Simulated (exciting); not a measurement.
# C (Fd-3m) in exciting: settings compared

Aim: see how the results for C move with the level of theory and the settings. Levels: PBEsol (libxc), AM05, LDA-vBH. Tasks: optical spectrum, density of states, equation of state.

Everything below comes from runs of exciting sodium. Logs are shortened: lines on timing, memory, paths and dates and some standing lists are left out, and cuts for length are marked.

**The experiment to reproduce.**

“Equation of state of cubic boron nitride at high pressures and temperatures”, 2007, arxiv:cond-mat/0702656 quotes, for a bulk crystal of C: bulk modulus 442 ± 5 GPa.

The runs below are set against these values where they give the same quantity.

### 1 The crystal as given

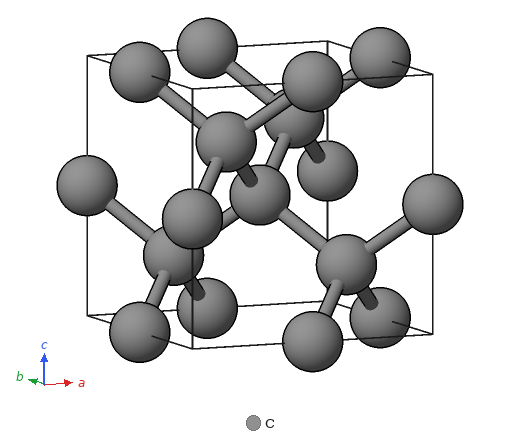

The structure, seen slightly off an axis (carbon grey).

This isn't the form of C at room conditions, which is graphite.

### 2 Optical spectrum, PBEsol (libxc)

run_exciting.py

```python
import subprocess
import xml.etree.ElementTree as ET
from ase.io import read
from ase.units import Bohr

atoms = read("POSCAR")
rmt = {'C': 1.4}  # bohr
tasks = """
<groundstate do="fromscratch" ngridk="13 13 13" rgkmax="6.5" gmaxvr="14" lmaxapw="10" lmaxmat="10" lmaxvr="8" stype="Gaussian" swidth="0.00099958" nempty="28" ValenceRelativity="iora*" epsengy="1e-05" epspot="1e-05" maxscl="60" outputlevel="normal" vkloff="0.5 0.5 0.5">
  <libxc exchange="XC_GGA_X_PBE_SOL" correlation="XC_GGA_C_PBE_SOL"/>
</groundstate>
<properties>
  <momentummatrix/>
  <dielmat intraband="false" scissor="0.018375" wmax="0.8" wgrid="200" swidth="0.01" tevout="true">
    <epscomp>1 1</epscomp>
    <epscomp>2 2</epscomp>
    <epscomp>3 3</epscomp>
  </dielmat>
</properties>
"""

root = ET.Element("input")
ET.SubElement(root, "title").text = "C"
structure = ET.SubElement(root, "structure", speciespath="./", tshift="false")
crystal = ET.SubElement(structure, "crystal", scale="1.0")
for vector in atoms.cell / Bohr:
    ET.SubElement(crystal, "basevect").text = " ".join(f"{x:.12f}" for x in vector)
symbols = atoms.get_chemical_symbols()
for element in dict.fromkeys(symbols):
    species = ET.SubElement(structure, "species", speciesfile=element + ".xml", rmt=str(rmt[element]))
    for symbol, position in zip(symbols, atoms.get_scaled_positions(wrap=False)):
        if symbol == element:
            ET.SubElement(species, "atom", coord=" ".join(f"{x:.12f}" for x in position))
root.extend(ET.fromstring("<tasks>" + tasks + "</tasks>"))
ET.indent(root)
ET.ElementTree(root).write("input.xml")
subprocess.run(["exciting_smp"], check=True)
```

POSCAR

```
C
1.0
    0.0000000000      1.7833700000      1.7833700000
    1.7833700000      0.0000000000      1.7833700000
    1.7833700000      1.7833700000      0.0000000000
C
2
Direct
    0.7500000000      0.7500000000      0.7500000000
    0.5000000000      0.5000000000      0.5000000000
```

Potentials or basis: all-electron LAPW+lo, shipped species files, valence relativity iora*.

Started as:

```sh
> OMP_NUM_THREADS=1 python run_exciting.py
```

The log of the run:

```text
================================================================================
EXCITING SODIUM started
[... 10 lines left out ...]

 Lattice vectors (cartesian) :
      0.0000000000      3.3700808810      3.3700808810
      3.3700808810      0.0000000000      3.3700808810
      3.3700808810      3.3700808810      0.0000000000

 Reciprocal lattice vectors (cartesian) :
     -0.9322009662      0.9322009662      0.9322009662
      0.9322009662     -0.9322009662      0.9322009662
      0.9322009662      0.9322009662     -0.9322009662

 Unit cell volume                           :      76.5510174792
 Brillouin zone volume                      :       3.2403254929

 Species :    1 (C)
     parameters loaded from                 :    C.xml
     name                                   :    carbon
     nuclear charge                         :      -6.00000000
     electronic charge                      :       6.00000000
     atomic mass                            :   21894.16673000
     muffin-tin radius                      :       1.40000000
     # of radial points in muffin-tin       :     250

     atomic positions (lattice) :
       1 :   0.75000000  0.75000000  0.75000000
       2 :   0.50000000  0.50000000  0.50000000

 Total number of atoms per unit cell        :       2

 Spin treatment                             :    spin-unpolarised

 Number of Bravais lattice symmetries       :      48
 Number of crystal symmetries               :      24

 k-point grid                               :      13   13   13
 k-point offset :       0.500000  0.500000  0.500000
 Total number of k-points                   :     455
 k-point set is reduced with crystal symmetries

 R^MT_min * |G+k|_max (rgkmax)              :       6.50000000
 Species with R^MT_min                      :       1 (C)
 Maximum |G+k| for APW functions            :       4.64285714
 Maximum |G| for potential and density      :      14.00000000

 G-vector grid sizes                        :      24    24    24
 Total number of G-vectors                  :    3527

 Maximum angular momentum used for
     APW functions                          :      10
     computing H and O matrix elements      :      10
     potential and density                  :       8
     inner part of muffin-tin               :       2

 Total nuclear charge                       :     -12.00000000
 Total electronic charge                    :      12.00000000
 Total core charge                          :       4.00000000
 Total valence charge                       :       8.00000000

 Number of empty states                     :      28
 Total number of valence states             :      33

 Maximum Hamiltonian size                   :     146
 Maximum number of plane-waves              :     138
 Total number of local-orbitals             :       8

 Exchange-correlation type                  :     100
     libxc; exchange: Perdew, Burke & Ernzerhof SOL; correlation: Perdew, Burke & Ernzerhof SOL (see libxc for references)

 Smearing scheme                            :    Gaussian
 Smearing width                             :       0.00099958

 Using multisecant Broyden potential mixing
[... 16 lines left out ...]
+ SCF iteration number :    1                                                  +
++++++++++++++++++++++++++++++++++++++++++++++++++++++++++++++++++++++++++++++++
 Total energy                               :       -76.81068611
 _______________________________________________________________
 Fermi energy                               :         0.46898255
 Kinetic energy                             :        75.02561419
 Coulomb energy                             :      -141.25573596
 Exchange energy                            :       -10.08181040
 Correlation energy                         :        -0.49875393

 DOS at Fermi energy (states/Ha/cell)       :         0.00000000

 Electron charges :
     core                                   :         4.00000000
     core leakage                           :         0.00024304
     valence                                :         8.00000000
     interstitial                           :         3.34561837
     charge in muffin-tin spheres :
                  atom     1     C          :         4.32719081
                  atom     2     C          :         4.32719081
     total charge in muffin-tins            :         8.65438163
     total charge                           :        12.00000000

 Estimated fundamental gap                  :         0.18340794
        valence-band maximum at  455      0.9615  0.9615  0.9615
     conduction-band minimum at  299      0.9615  0.3462  0.3462

++++++++++++++++++++++++++++++++++++++++++++++++++++++++++++++++++++++++++++++++
+ SCF iteration number :    2                                                  +
++++++++++++++++++++++++++++++++++++++++++++++++++++++++++++++++++++++++++++++++
 Total energy                               :       -76.49560727
 _______________________________________________________________
 Fermi energy                               :         0.48021741
 Kinetic energy                             :        75.19689824
 Coulomb energy                             :      -141.12880229
 Exchange energy                            :       -10.06380585
 Correlation energy                         :        -0.49989737

 DOS at Fermi energy (states/Ha/cell)       :         0.00000000

 Electron charges :
     core                                   :         4.00000000
     core leakage                           :         0.00024503
     valence                                :         8.00000000
     interstitial                           :         3.38596323
     charge in muffin-tin spheres :
                  atom     1     C          :         4.30701804
                  atom     2     C          :         4.30701873
     total charge in muffin-tins            :         8.61403677
     total charge                           :        12.00000000

 Estimated fundamental gap                  :         0.17447843
        valence-band maximum at  455      0.9615  0.9615  0.9615
     conduction-band minimum at   77      0.6538  0.6538  0.0385

 RMS change in effective potential (target) :   13.7164      ( 0.100000E-04)
 Absolute change in total energy   (target) :  0.315079      ( 0.100000E-04)
 Charge distance                   (target) :  0.735988E-02  ( 0.100000E-04)

++++++++++++++++++++++++++++++++++++++++++++++++++++++++++++++++++++++++++++++++
+ SCF iteration number :    3                                                  +
++++++++++++++++++++++++++++++++++++++++++++++++++++++++++++++++++++++++++++++++
 Total energy                               :       -76.26576469
 _______________________________________________________________
 Fermi energy                               :         0.48848128
 Kinetic energy                             :        75.32170470
 Coulomb energy                             :      -141.03624110
 Exchange energy                            :       -10.05045475
 Correlation energy                         :        -0.50077354
[... 227 lines left out ...]
 Electron charges :
     core                                   :         4.00000000
     core leakage                           :         0.00024730
     valence                                :         8.00000000
     interstitial                           :         3.47525015
     charge in muffin-tin spheres :
                  atom     1     C          :         4.26237400
                  atom     2     C          :         4.26237585
     total charge in muffin-tins            :         8.52474985
     total charge                           :        12.00000000

 Estimated fundamental gap                  :         0.15422821
        valence-band maximum at  455      0.9615  0.9615  0.9615
     conduction-band minimum at   77      0.6538  0.6538  0.0385

 RMS change in effective potential (target) :  0.310503E-05  ( 0.100000E-04)
 Absolute change in total energy   (target) :  0.117170E-05  ( 0.100000E-04)
 Charge distance                   (target) :  0.250710E-06  ( 0.100000E-04)

++++++++++++++++++++++++++++++++++++++++++++++++++++++++++++++++++++++++++++++++
+ SCF iteration number :   11                                                  +
++++++++++++++++++++++++++++++++++++++++++++++++++++++++++++++++++++++++++++++++
 Total energy                               :       -75.89330291
 _______________________________________________________________
 Fermi energy                               :         0.50279426
 Kinetic energy                             :        75.52581519
 Coulomb energy                             :      -140.88967306
 Exchange energy                            :       -10.02699309
 Correlation energy                         :        -0.50245194

 DOS at Fermi energy (states/Ha/cell)       :         0.00000000

 Electron charges :
     core                                   :         4.00000000
     core leakage                           :         0.00024730
     valence                                :         8.00000000
     interstitial                           :         3.47525013
     charge in muffin-tin spheres :
                  atom     1     C          :         4.26237400
                  atom     2     C          :         4.26237587
     total charge in muffin-tins            :         8.52474987
     total charge                           :        12.00000000

 Estimated fundamental gap                  :         0.15422822
        valence-band maximum at    1      0.0385  0.0385  0.0385
     conduction-band minimum at   77      0.6538  0.6538  0.0385

 RMS change in effective potential (target) :  0.211937E-06  ( 0.100000E-04)
 Absolute change in total energy   (target) :  0.147479E-06  ( 0.100000E-04)
 Charge distance                   (target) :  0.607594E-08  ( 0.100000E-04)

++++++++++++++++++++++++++++++++++++++++++++++++++++++++++++++++++++++++++++++++
| Convergency criteria checked for the last 2 iterations                       +
| Convergence targets achieved. Performing final SCF iteration                 +
++++++++++++++++++++++++++++++++++++++++++++++++++++++++++++++++++++++++++++++++
 Total energy                               :       -75.89330290
 _______________________________________________________________
 Fermi energy                               :         0.50279426
 Kinetic energy                             :        75.52581519
 Coulomb energy                             :      -140.88967307
 Exchange energy                            :       -10.02699309
 Correlation energy                         :        -0.50245194

 DOS at Fermi energy (states/Ha/cell)       :         0.00000000

 Electron charges :
     core                                   :         4.00000000
     core leakage                           :         0.00024730
     valence                                :         8.00000000
     interstitial                           :         3.47525013
     charge in muffin-tin spheres :
                  atom     1     C          :         4.26237400
                  atom     2     C          :         4.26237588
     total charge in muffin-tins            :         8.52474987
     total charge                           :        12.00000000

 Estimated fundamental gap                  :         0.15422822
        valence-band maximum at  455      0.9615  0.9615  0.9615
     conduction-band minimum at   77      0.6538  0.6538  0.0385

++++++++++++++++++++++++++++++++++++++++++++++++++++++++++++++++++++++++++++++++
[... 9 lines left out ...]
| EXCITING SODIUM stopped                                                      =
================================================================================
```

It took 2.4 min on 1 thread of Arm Neoverse V2, shared host; peak memory 0.25 GiB.

What came out:

```yaml
Free_energy: -2065.1620 eV
All_electrons_inside_the_program's_atomic_spheres: C 4.26 (radii C 1.4 bohr)
```

Dielectric function (mean over the directions given):
```csv
energy (eV),real part,imaginary part
0.33,5.80,0.01
0.98,5.84,0.02
1.63,5.91,0.04
2.29,6.02,0.06
2.94,6.18,0.08
3.70,6.44,0.11
4.35,6.77,0.16
5.01,7.24,0.25
5.66,7.99,0.47
6.31,8.80,1.57
7.08,8.78,2.74
7.73,8.65,3.35
8.38,8.59,4.07
9.03,9.15,4.67
9.69,9.16,6.40
10.45,10.90,8.22
11.10,10.90,13.55
11.76,-0.28,19.20
12.41,-2.39,12.40
13.06,-4.22,8.19
13.82,-2.79,6.94
14.48,-3.49,5.49
15.13,-2.81,4.68
15.78,-2.76,4.26
16.44,-2.90,3.29
17.20,-2.41,2.68
17.85,-2.32,2.41
18.50,-2.07,1.76
19.16,-1.65,1.63
19.92,-1.49,1.27
```

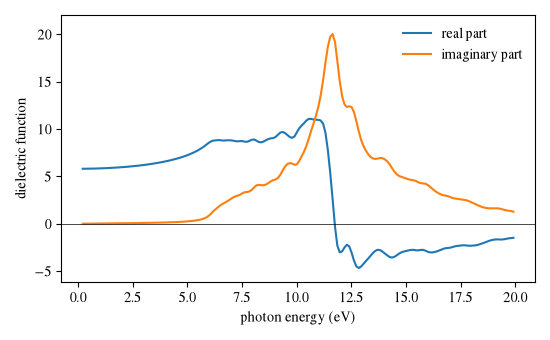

The dielectric function.

Caveat: the scissor shift is a trial value, not fitted to this crystal; spectra need much finer meshes, so this one isn't converged; independent-particle spectra lack excitons.

### 3 Density of states, AM05, collinear spin, ferromagnetic start

input.xml

```xml
<input>
  <title>C</title>
  <structure speciespath="./" tshift="false">
    <crystal scale="1">
      <basevect>0.000000000000 4.766014085142 0.000000000000</basevect>
      <basevect>-3.891434205162 2.383007042666 1.375829757592</basevect>
      <basevect>0.000000000000 2.383007042666 4.127489272588</basevect>
    </crystal>
    <species speciesfile="C.xml" rmt="1.4">
      <atom coord="0.750000000000 0.750000000000 0.750000000000" bfcmt="0 0 -8"/>
      <atom coord="0.500000000000 0.500000000000 0.500000000000" bfcmt="0 0 -8"/>
    </species>
  </structure>
  <groundstate do="fromscratch" ngridk="11 11 11" rgkmax="6.5" gmaxvr="14" lmaxapw="10" lmaxmat="10" lmaxvr="8" stype="Gaussian" swidth="0.00183747" nempty="20" ValenceRelativity="iora*" epsengy="1e-05" epspot="1e-05" maxscl="90" outputlevel="normal">
    <libxc exchange="XC_GGA_X_AM05" correlation="XC_GGA_C_AM05"/>
    <spin reducebf="0.5"/>
  </groundstate>
  <properties>
    <dos nwdos="300" winddos="-0.3 0.3" inttype="tetra" ngrdos="100" nsmdos="1" lmirep="true"/>
  </properties>
</input>
```

Potentials or basis: all-electron LAPW+lo, shipped species files, valence relativity iora*.

Started as:

```sh
> OMP_NUM_THREADS=1 exciting_smp
```

It took 1.9 min on 1 thread of Arm Neoverse V2, shared host; peak memory 0.13 GiB.

The run converged. Its results:

- Free energy: -2060.0598 eV
- Band gap on the k mesh: 4.02 eV, indirect (least direct gap 5.52 eV)
- Net moment: 0.00 μB per cell
- All electrons inside the program's atomic spheres: C 4.26 (radii C 1.4 bohr)

Levels at points of the mesh, in eV from the valence-band top:
Spin up:
```csv
k point,band 1,band 2,band 3,band 4,band 5,band 6,band 7,band 8,band 9
"(0.00, 0.00, 0.00)",-21.50,0.00,0.00,0.00,5.52,5.52,5.52,13.44,19.06
```
Spin down:
```
           k point  band 1  band 2  band 3  band 4  band 5  band 6  band 7  band 8
(0.00, 0.00, 0.00)  -21.50    0.00    0.00    0.00    5.52    5.52    5.52   13.44
```

States per cell in windows of 1 eV (zero at the valence-band top; states under -7 eV left out):
```csv
from (eV),up,down,C1 p down,C2 p,C2 p down,C1 p,C1 s,C1 s down
-7.0,0.35,0.35,0.09,0.09,0.09,0.09,0.01,0.01
-6.0,0.37,0.37,0.10,0.10,0.10,0.10,0.01,0.01
-5.0,0.34,0.34,0.09,0.09,0.09,0.09,0.01,0.01
-4.0,0.34,0.34,0.10,0.10,0.10,0.10,0.00,0.00
-3.0,0.21,0.21,0.07,0.07,0.07,0.07,0.00,0.00
-2.0,0.11,0.11,0.04,0.04,0.04,0.04,0.00,0.00
-1.0,0.05,0.05,0.01,0.01,0.01,0.01,0.00,0.00
0.0,0.00,0.00,0.00,0.00,0.00,0.00,0.00,0.00
1.0,0.00,0.00,0.00,0.00,0.00,0.00,0.00,0.00
2.0,0.00,0.00,0.00,0.00,0.00,0.00,0.00,0.00
3.0,0.00,0.00,0.00,0.00,0.00,0.00,0.00,0.00
4.0,0.07,0.07,0.01,0.01,0.01,0.01,0.01,0.01
5.0,0.20,0.20,0.03,0.03,0.03,0.03,0.01,0.01
6.0,0.27,0.27,0.04,0.04,0.04,0.04,0.01,0.01
7.0,0.41,0.41,0.07,0.07,0.07,0.07,0.02,0.02
```

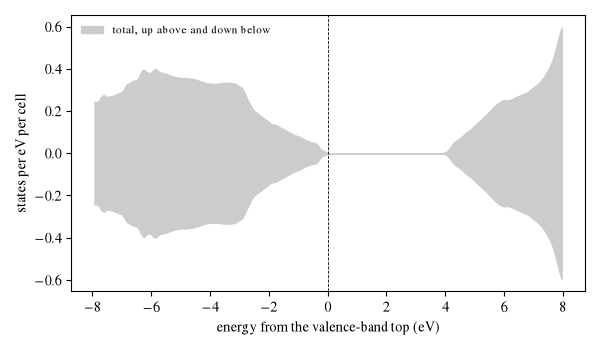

Density of states, up to where the computed bands end.

Caveat: the gap that the log estimates isn't reliable with spin; the one listed comes from the levels; an odd mesh through Γ misses points on the zone boundary, where band edges often lie.

(Part 1 of 2 ends here.)
